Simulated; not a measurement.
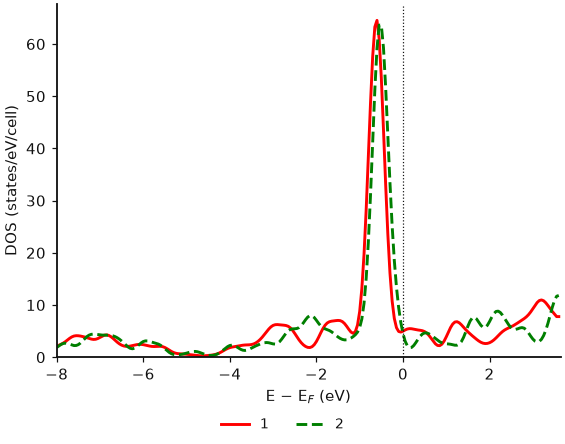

Densities of states of two runs on YbSn3, space group Pm-3m, 8 atoms in the cell, each from its own Fermi level, built from the levels of each run's k mesh with Gaussians 0.4 eV wide, which blur the band edges.

Base run: DFT with r2SCAN, PAW plane waves, spin-polarised, 3×3×3 k mesh, 500 eV cutoff.

The second run changes kpoints.mp_grid.grid from [3, 3, 3] to [4, 4, 4].

**Which curve is the changed run?**

Curve 1. Both runs have no gap on their mesh. The finer mesh has more levels, so its curve is smoother. The free energy rises by 24 meV an atom.

On the base run: The run started without moments. Spin-orbit coupling is left out, which matters for Yb.

Run times: of two timed runs behind this (inputs of 8 atoms), the shorter took 49 s of wall time and the longer 64 s, on one thread of Intel Xeon Platinum 8488C (Sapphire Rapids). The hosts were shared, and the program was a development build.
